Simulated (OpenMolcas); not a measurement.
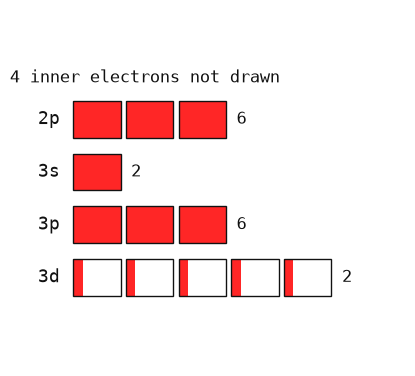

*The outer shells of the leading configuration of the lowest level: a box for each of the 2l + 1 orbitals, shaded by the share of the shell that is filled, with the electron count at the right.*

**Run report: V³⁺, multiconfigurational calculation**

- system: V³⁺, among 4 point charges of −2.5 e at 2.09 Å, tetrahedron (Td), whose field is part of the energies.
- method: state-averaged CASSCF, active space 2 electrons in the shell 3d, basis ANO-RCC-VDZP, DKH2 scalar Hamiltonian, spin-orbit coupling by RASSI with atomic mean-field integrals (OpenMolcas)

### Key numbers

- outcome: converged
- energy of the lowest spin-free term: −953.99136 hartree
- energy of the lowest spin-orbit level: −953.99158 hartree
- largest spread among components of a term: 0.0 cm⁻¹
- hardware: 1 thread of Intel Xeon @ 2.50GHz (Skylake/Cascade Lake), 64 GiB of memory available, shared host
- wall time: 6.3 s

### Notes

Without dynamic correlation the splittings between terms come out too large, often by 20 to 50 %. Limits: point charges lack covalency, field too small at true ligand charges.

### Input file
```
&GATEWAY
Coord
1

V 0.0 0.0 0.0
Basis=ANO-RCC-VDZP
Group=NoSym
NoMove
AngMom=0.0 0.0 0.0
AMFI
XField
4 Angstrom 0
1.206662 1.206662 1.206662 -2.500000
1.206662 -1.206662 -1.206662 -2.500000
-1.206662 1.206662 -1.206662 -2.500000
-1.206662 -1.206662 1.206662 -2.500000
&SEWARD
&RASSCF
FileOrb=start.orb
Symmetry=1
Spin=3
nActEl=2 0 0
Inactive=9
Ras2=5
CIRoot=10 10 1
SDav=10
CIMx=300
Iter=120 100
PrWF=0.3
OrbListing=Nothing
MaxOrb=0
>>> COPY $Project.JobIph JOB001
&RASSCF
FileOrb=start.orb
Symmetry=1
Spin=1
nActEl=2 0 0
Inactive=9
Ras2=5
CIRoot=15 15 1
SDav=15
CIMx=300
Iter=120 100
PrWF=0.3
OrbListing=Nothing
MaxOrb=0
>>> COPY $Project.JobIph JOB002
&RASSI
NrOfJobIphs=2 10 15
1 2 3 4 5 6 7 8 9 10
1 2 3 4 5 6 7 8 9 10 11 12 13 14 15
IphNames
JOB001
JOB002
EJob
SpinOrbit
DIPRint=1.0
SOCoupling=1000.0
Subsets=2
Property=9
'ANGMOM' 1 'ANGMOM' 2 'ANGMOM' 3 'MLTPL  1' 1 'MLTPL  1' 2 'MLTPL  1' 3
'AMFI' 1 'AMFI' 2 'AMFI' 3
SOProperty=3
'ANGMOM' 1 'ANGMOM' 2 'ANGMOM' 3
```

The file start.orb holds starting orbitals from an earlier step. A driver script formed the levels outside the program, from RASSI's spin-orbit matrix and the active-space energies, averaged over the components of each term or state.

Command:
```bash
OMP_NUM_THREADS=1 MOLCAS_MEM=1689 MOLCAS_PROJECT=a pymolcas a.inp > a.log  # once for each step of the input, in one work folder
```

### The program's output (extracts)
```
--- SEWARD ---
Basis set label: V.ANO-RCC...5S4P2D1F.

      Electronic valence basis set:
      ------------------
      Associated Effective Charge  23.000000 au
      Associated Actual Charge     23.000000 au
      Nuclear Model: Point charge

      Shell  nPrim  nBasis  Cartesian Spherical Contaminant
         s      21       5        X
         p      15       4        X
         d      10       2                 X
         f       6       1                 X
                  Relativistic Douglas-Kroll-Hess integrals:
                    - DKH order of Hamiltonian: 2
                    - DKH order of Properties : 0
                  Atomic mean-field integrals
--- RASSCF ---
Wave function specifications:
      -----------------------------

      Number of closed shell electrons          18
      Number of electrons in active shells       2
      Max number of holes in RAS1 space          0
      Max nr of electrons in RAS3 space          0
      Number of inactive orbitals                9
      Number of active orbitals                  5
      Number of secondary orbitals              20
      Spin quantum number                      1.0
      State symmetry                             1
Orbital specifications:
      -----------------------

      Symmetry species                           1
                                                 a
      Frozen orbitals                            0
      Inactive orbitals                          9
      Active orbitals                            5
      RAS1 orbitals                              0
      RAS2 orbitals                              5
      RAS3 orbitals                              0
      Secondary orbitals                        20
      Deleted orbitals                           0
      Number of basis functions                 34
      Number of CSFs                            10
      Number of root(s) required                10
      Iter CI   SX   CI       RASSCF       Energy    max ROT     max BLB   max BLB  Level Ln srch  Step   QN
          iter iter root      energy       change     param      element    value   shift minimum  type update
 Nr of preliminary CI iterations:   1
        1   1    7    0  -953.78902534    0.00E+00  -1.78E-01*   8  21 1 -3.25E-01*  0.59   0.00    SX    NO
        2   1    7    0  -953.95099478   -1.62E-01* -2.87E-02    9  22 1  6.21E-02*  0.73   0.00    SX    NO
        3   1    6    0  -953.95701157   -6.02E-03*  1.14E-02    9  22 1  1.91E-02*  0.73   0.00    SX    NO
        4   1    6    0  -953.95778417   -7.73E-04* -4.65E-03    9  22 1  6.85E-03*  0.74   0.00    SX    NO
        5   1    6    0  -953.95789021   -1.06E-04*  2.77E-03    7  20 1  2.45E-03*  0.74   1.60    LS   YES
        6   1    5    0  -953.95790767   -1.75E-05* -2.77E-04    8  13 1  4.77E-04*  0.74   1.01    QN   YES
        7   1    5    0  -953.95790822   -5.51E-07* -1.70E-04    8  13 1  2.23E-04*  0.74   1.61    LS   YES
        8   1    5    0  -953.95790831   -9.29E-08*  3.46E-05    8  13 1  6.73E-05   0.74   1.00    QN   YES
        9   1    4    0  -953.95790832   -1.03E-08* -1.51E-05    7  11 1  3.08E-05   0.74   1.57    QN   YES
       10   1    4    0  -953.95790832   -2.03E-09   1.66E-06    9  10 1  1.89E-06   0.74   1.03    QN   YES
      Convergence after 10 iterations
       11   1    4    0  -953.95790832   -1.91E-11   1.66E-06    6  29 1 -4.32E-07   0.74   1.03    QN   YES
      Natural orbitals and occupation numbers for root  1
      sym 1:  -0.000000   0.000000   1.000000  -0.000000   1.000000
      Natural orbitals and occupation numbers for root  2
      sym 1:   0.873900   0.000000   0.873900   0.126100   0.126100
      Natural orbitals and occupation numbers for root  3
      sym 1:   0.000000   0.752177   0.247823   0.247823   0.752177
::    RASSCF root number  1 Total energy:   -953.99136070
::    RASSCF root number  2 Total energy:   -953.98190522
::    RASSCF root number  3 Total energy:   -953.98190522
::    RASSCF root number  4 Total energy:   -953.98190522
::    RASSCF root number  5 Total energy:   -953.97454020
::    RASSCF root number  6 Total energy:   -953.97454020
::    RASSCF root number  7 Total energy:   -953.97454020
::    RASSCF root number  8 Total energy:   -953.90612876
::    RASSCF root number  9 Total energy:   -953.90612876
::    RASSCF root number 10 Total energy:   -953.90612876
--- RASSCF ---
Wave function specifications:
      -----------------------------

      Number of closed shell electrons          18
      Number of electrons in active shells       2
      Max number of holes in RAS1 space          0
      Max nr of electrons in RAS3 space          0
      Number of inactive orbitals                9
      Number of active orbitals                  5
      Number of secondary orbitals              20
      Spin quantum number                      0.0
      State symmetry                             1
Orbital specifications:
      -----------------------

      Symmetry species                           1
                                                 a
      Frozen orbitals                            0
      Inactive orbitals                          9
      Active orbitals                            5
      RAS1 orbitals                              0
      RAS2 orbitals                              5
      RAS3 orbitals                              0
      Secondary orbitals                        20
      Deleted orbitals                           0
      Number of basis functions                 34
      Number of CSFs                            15
      Number of root(s) required                15
      Iter CI   SX   CI       RASSCF       Energy    max ROT     max BLB   max BLB  Level Ln srch  Step   QN
          iter iter root      energy       change     param      element    value   shift minimum  type update
 Nr of preliminary CI iterations:   1
        1   1    6    0  -953.88613583    0.00E+00  -1.12E-02   10  23 1 -6.27E-03*  0.74   0.00    SX    NO
        2   1    6    0  -953.88679606   -6.60E-04* -3.57E-03    9  22 1 -5.78E-03*  0.73   0.00    SX    NO
        3   1    6    0  -953.88689932   -1.03E-04*  1.84E-03    9  22 1 -2.44E-03*  0.73   0.00    SX    NO
        4   1    5    0  -953.88692090   -2.16E-05*  1.03E-03    9  22 1 -1.05E-03*  0.73   0.00    SX    NO
        5   1    5    0  -953.88692585   -4.95E-06*  9.87E-04    9  22 1 -4.63E-04*  0.73   1.96    LS   YES
        6   1    5    0  -953.88692741   -1.56E-06* -1.44E-04    9  22 1  9.81E-05   0.73   1.00    QN   YES
        7   1    4    0  -953.88692748   -7.07E-08* -1.11E-04    9  22 1  4.29E-05   0.73   1.77    LS   YES
        8   1    4    0  -953.88692750   -1.66E-08* -5.67E-06    9  19 1 -1.08E-05   0.73   1.00    QN   YES
        9   1    3    0  -953.88692750   -1.91E-10  -2.42E-06    9  19 1 -2.90E-06   0.73   1.44    QN   YES
      Convergence after  9 iterations
       10   1    3    0  -953.88692750   -2.07E-11  -2.42E-06    3  21 1 -1.85E-07   0.73   1.44    QN   YES
      Natural orbitals and occupation numbers for root  1
      sym 1:   0.789850   0.789850   0.269447   0.028811   0.122042
      Natural orbitals and occupation numbers for root  2
      sym 1:   0.010753   0.789850   0.789850   0.251389   0.158158
      Natural orbitals and occupation numbers for root  3
      sym 1:   0.596959   0.415685   0.517492   0.434477   0.035387
::    RASSCF root number  1 Total energy:   -953.92455542
::    RASSCF root number  2 Total energy:   -953.92455542
::    RASSCF root number  3 Total energy:   -953.91678502
::    RASSCF root number  4 Total energy:   -953.91678502
::    RASSCF root number  5 Total energy:   -953.91678502
::    RASSCF root number  6 Total energy:   -953.88953426
::    RASSCF root number  7 Total energy:   -953.88702289
::    RASSCF root number  8 Total energy:   -953.88702289
::    RASSCF root number  9 Total energy:   -953.88702289
::    RASSCF root number 10 Total energy:   -953.88341374
::    RASSCF root number 11 Total energy:   -953.88341374
::    RASSCF root number 12 Total energy:   -953.88036953
::    RASSCF root number 13 Total energy:   -953.88036953
::    RASSCF root number 14 Total energy:   -953.88036953
::    RASSCF root number 15 Total energy:   -953.74590760
--- RASSI ---
SPIN-FREE ENERGIES:
  (Shifted by EMIN (a.u.) =       -953.9913606987)

 SF State       Relative EMIN(au)   Rel lowest level(eV)    D:o, cm**(-1)      L_eff

     1             0.0000000000        0.0000000000              0.0000         3.0
     2             0.0094554825        0.2572967863           2075.2385         3.0
     3             0.0094554825        0.2572967863           2075.2385         3.0
     4             0.0094554825        0.2572967863           2075.2385         3.0
     5             0.0168204951        0.4577089887           3691.6720         3.0
     6             0.0168204951        0.4577089887           3691.6720         3.0
     7             0.0168204951        0.4577089887           3691.6720         3.0
    11             0.0668052809        1.8178643017          14662.0644         2.1
    12             0.0668052809        1.8178643017          14662.0644         2.1
    13             0.0745756811        2.0293076635          16367.4701         2.0
    14             0.0745756811        2.0293076635          16367.4701         2.0
    15             0.0745756811        2.0293076635          16367.4701         2.0
    10             0.0852319365        2.3192791445          18706.2478         1.0
     8             0.0852319365        2.3192791445          18706.2478         1.0
     9             0.0852319365        2.3192791445          18706.2478         1.0
    16             0.1018264358        2.7708384759          22348.3195         4.0
    17             0.1043378048        2.8391763070          22899.5012         4.0
    18             0.1043378048        2.8391763070          22899.5012         4.0
    19             0.1043378048        2.8391763070          22899.5012         4.0
    20             0.1079469600        2.9373864229          23691.6193         3.9
    21             0.1079469600        2.9373864229          23691.6193         3.9
    22             0.1109911693        3.0202235778          24359.7460         3.9
    23             0.1109911693        3.0202235778          24359.7460         3.9
    24             0.1109911693        3.0202235778          24359.7460         3.9
    25             0.2454531009        6.6791191351          53870.7288         0.1
     Dipole printing threshold changed to   1.00000000E+00

++ Dipole transition strengths (spin-free states):
   -----------------------------------------------
     for osc. strength at least  1.00000000E+00

  ( Max oscillator strength is only    2.5076541038073574E-005 )
--
Eigenvalues of complex Hamiltonian:
   -----------------------------------
  (Shifted by EMIN (a.u.) =       -953.9913606987)

 SO State       Relative EMIN(au)   Rel lowest level(eV)    D:o, cm**(-1)     J-value

     1            -0.0002157173        0.0000000000              0.0000         2.4
     2            -0.0002157173        0.0000000000              0.0000         2.4
     3            -0.0002157173        0.0000000000              0.0000         2.4
     4             0.0089764385        0.2501313026           2017.4450         2.4
     5             0.0092717928        0.2581683028           2082.2678         2.5
     6             0.0092717928        0.2581683028           2082.2678         2.6
     7             0.0092717928        0.2581683028           2082.2678         2.5
     8             0.0092770802        0.2583121792           2083.4282         2.3
     9             0.0092770802        0.2583121792           2083.4282         2.3
    10             0.0095819142        0.2666071353           2150.3316         2.7
    11             0.0095819142        0.2666071353           2150.3316         2.6
    12             0.0095819142        0.2666071353           2150.3316         2.6
    13             0.0162187150        0.4472036849           3606.9410         2.4
    14             0.0162187150        0.4472036849           3606.9410         2.4
    15             0.0162187150        0.4472036849           3606.9410         2.4
    16             0.0164643030        0.4538864754           3660.8413         2.7
    17             0.0164643030        0.4538864754           3660.8413         2.5
    18             0.0176448858        0.4860117692           3919.9493         2.6
    19             0.0176448858        0.4860117692           3919.9493         3.0
    20             0.0176448858        0.4860117692           3919.9493         3.3
    21             0.0182525479        0.5025470985           4053.3157         3.2
    22             0.0667576431        1.8224379779          14698.9536         1.3
    23             0.0667576431        1.8224379779          14698.9536         2.0
    24             0.0744298645        2.0312097594          16382.8116         1.7
    25             0.0744298645        2.0312097594          16382.8116         1.6
    26             0.0744298645        2.0312097594          16382.8116         1.5
    27             0.0842333218        2.2979754228          18534.4217         0.0
    28             0.0847498290        2.3120302997          18647.7820         0.6
    29             0.0847498290        2.3120302997          18647.7820         1.0
    30             0.0847498290        2.3120302997          18647.7820         0.6
    31             0.0857995682        2.3405951583          18878.1731         1.4
    32             0.0857995682        2.3405951583          18878.1731         1.7
    33             0.0858892332        2.3430350662          18897.8523         1.6
    34             0.0858892332        2.3430350662          18897.8523         1.3
    35             0.0858892332        2.3430350662          18897.8523         1.8
    36             0.1018380987        2.7770258065          22398.2237         3.2
    37             0.1043481339        2.8453273440          22949.1127         3.2
    38             0.1043481339        2.8453273440          22949.1127         3.2
    39             0.1043481339        2.8453273440          22949.1127         3.0
    40             0.1079615605        2.9436536913          23742.1682         2.7
    41             0.1079615605        2.9436536913          23742.1682         3.4
Weights of the five most important spin-orbit-free states for each spin-orbit state.

 SO State  Total energy (au)           Spin-free states, spin, and weights
 -------------------------------------------------------------------------------------------------------
    1        -0.000216       1 1.0  0.9784    3 1.0  0.0100    4 1.0  0.0098    2 1.0  0.0016   15 0.0  0.0001
    2        -0.000216       1 1.0  0.9784    2 1.0  0.0097    3 1.0  0.0071    4 1.0  0.0046   13 0.0  0.0001
    3        -0.000216       1 1.0  0.9784    2 1.0  0.0101    4 1.0  0.0070    3 1.0  0.0043   15 0.0  0.0001
    4         0.008976       3 1.0  0.3333    4 1.0  0.3333    2 1.0  0.3333    1 1.0  0.0000    7 1.0  0.0000
    5         0.009272       4 1.0  0.4792    2 1.0  0.3899    3 1.0  0.0907    1 1.0  0.0214    6 1.0  0.0082
    6         0.009272       4 1.0  0.4707    3 1.0  0.3905    2 1.0  0.0987    1 1.0  0.0214    7 1.0  0.0072
    7         0.009272       3 1.0  0.4787    2 1.0  0.4712    1 1.0  0.0214    4 1.0  0.0100    5 1.0  0.0085
    8         0.009277       4 1.0  0.4510    3 1.0  0.2805    2 1.0  0.2130    7 1.0  0.0231    5 1.0  0.0189
    9         0.009277       2 1.0  0.4167    3 1.0  0.3491    4 1.0  0.1787    6 1.0  0.0236    5 1.0  0.0178
   10         0.009582       4 1.0  0.5017    3 1.0  0.4020    2 1.0  0.0827    7 1.0  0.0052    5 1.0  0.0046
   11         0.009582       2 1.0  0.4548    3 1.0  0.2830    4 1.0  0.2486    6 1.0  0.0051    5 1.0  0.0044
   12         0.009582       2 1.0  0.4489    3 1.0  0.3014    4 1.0  0.2361    6 1.0  0.0046    5 1.0  0.0046
```

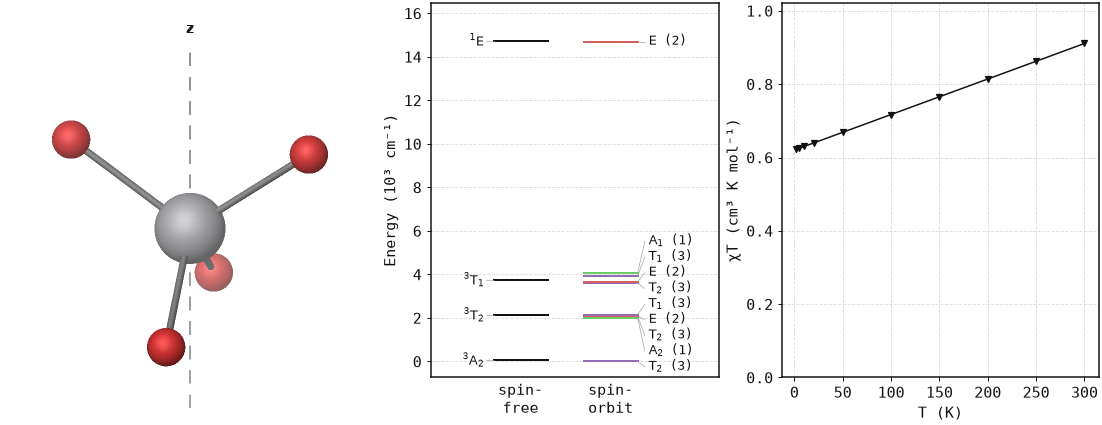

*V³⁺ (3d²) among 4 point charges of −2.5 e at 2.09 Å, arranged as: tetrahedron (Td), with its levels and susceptibility. Labels give the representation in O, Td, D4 or D3 as the site allows (double group for half-integer spin) where it could be assigned and, in brackets, the degeneracy; spin-free states, where drawn, share the zero of the spin-orbit levels. Powder susceptibility by Van Vleck's formula.*

The ground level is T₂, 3-fold degenerate, 100 % from states of spin multiplicity 3. The next level lies at 2,020 cm⁻¹ (A₂). The lowest spin-free state is ³A₂, from the free-ion F term; of the same spin there follow at 2,080 cm⁻¹ (³T₂) and 3,690 cm⁻¹ (³T₁) above it. A ligand-field fit to the spin-free states gives |10Dq| = 2,120 cm⁻¹, B = 1,070 and C = 4,010 cm⁻¹ (rms misfit 70 cm⁻¹). χT is 0.622 cm³ K mol⁻¹ at 2 K and 0.911 at 300 K, an effective moment of 2.70 μB.
